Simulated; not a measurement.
# Phonons of GaAs

GaAs in the cubic space group F4̄3m, with a = 5.603 Å. The plot shows phonons computed with LDA by linear response on a 4 × 4 × 4 mesh of wavevectors (a plane-wave cutoff of 420 eV and 20 × 20 × 20 k-points), at the computed lattice constants. The density of states beside it is slightly smoothed.

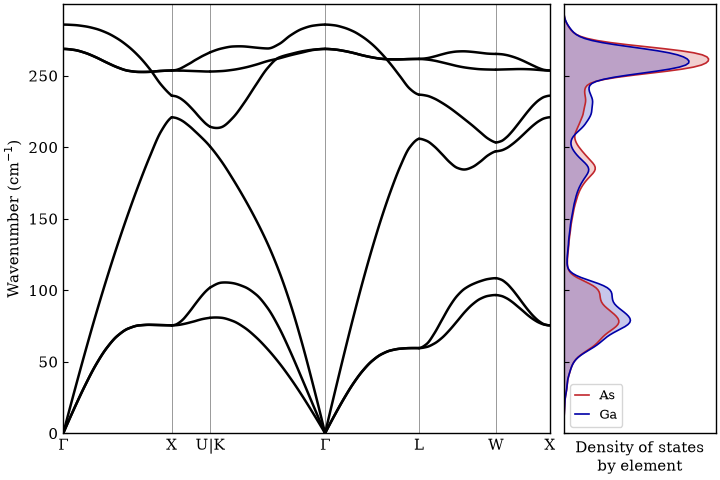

With two atoms in the primitive cell there are six branches, three of them acoustic. On the lines shown the spectrum ends at 286 cm⁻¹, at Γ. Half of the modes lie below 209 cm⁻¹, and the density of states is highest near 260 cm⁻¹. The slopes of the acoustic branches next to Γ give speeds of sound towards X of 2.9 km/s for the two transverse waves and 4.8 km/s for the longitudinal one. The zero-point energy comes to 33.7 meV per atom. The LO–TO splitting is included. It puts the highest mode at Γ, approached from X, at 286 cm⁻¹; without it all modes there would lie at 269 cm⁻¹ or below.

Cost of the run (DFPT phonons, LDA, GaAs, 2 atoms, k-mesh 20×20×20, cutoff 420 eV, q-mesh 4×4×4): 15 min of wall time on 8 threads of Intel Xeon at 2.70GHz, shared host.
